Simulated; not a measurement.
# AlAu: a phonon dispersion with imaginary modes

AlAu, cubic, space group Pm3̄m (No. 221), with a = 3.177 Å. The plot shows phonons computed with PBEsol from force constants that density-functional perturbation theory gave on 4 × 4 × 4 wavevectors, at the computed lattice constants.

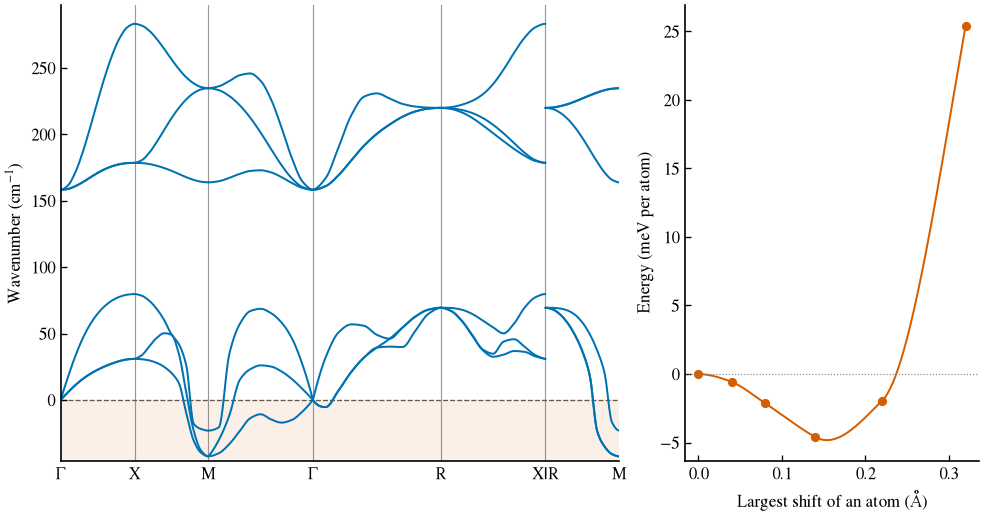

Imaginary frequencies are drawn below zero, as usual. Three branches dip below zero; the softest mode has 42.5i cm⁻¹, at M. In the harmonic approximation the energy therefore falls when the atoms are displaced along that mode, so this structure of AlAu isn't a minimum of the energy with PBEsol. In it Au has 88 % of the kinetic energy. The right-hand panel shows the energy as the atoms are moved along this pattern in the fixed cell: it falls to −4.6 meV per atom at a shift of about 0.14 Å and then rises again, one side of a double well. Interpolated over the whole Brillouin zone, roughly 4 % of the modes are imaginary. Whether the structure survives at higher temperature isn't settled by this: that takes anharmonic calculations.

The structure is taken as given: this run doesn't tell whether it is the form that the compound takes at room conditions.

The run (DFPT phonons, PBEsol, AlAu, 2 atoms, k-mesh 16×16×16, cutoff 420 eV, q-mesh 4×4×4) took 3.6 min on 4 threads of Intel Xeon 6975P-C (Granite Rapids), shared host.
